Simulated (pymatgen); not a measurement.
# Ti₂C in two crystal structures

Ti₂C is shown here in two structures: trigonal R3̄m with a = 3.081 Å and c = 14.441 Å, and cubic Fd3̄m with a = 8.625 Å; both cells were computed by DFT. Both X-ray powder patterns were calculated from the crystal structure from 10° to 105° for Cu Kα radiation (1.5418 Å) (kinematic theory, neutral, spherical atoms, the atoms at rest). Only the 25 strongest lines are included.

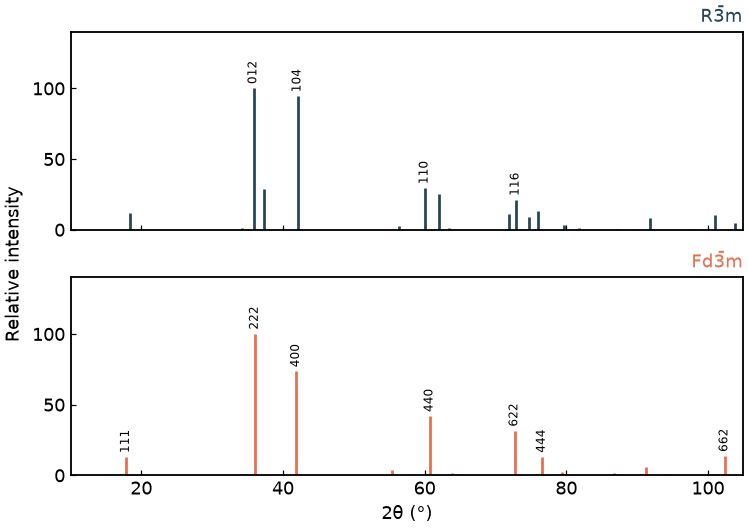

A line at 60.74° (42 %) points to Fd3̄m: R3̄m has none within 0.6° of it. The R3̄m form takes 13.2 Å³ an atom, the Fd3̄m form 13.4 Å³. The simulation doesn't tell which of the two is stable.

Run times and hardware (pymatgen, X-ray powder pattern, Ti2C): 2 runs, 1.2 to 1.5 s each, on 1 thread of Arm Neoverse V2, shared host.
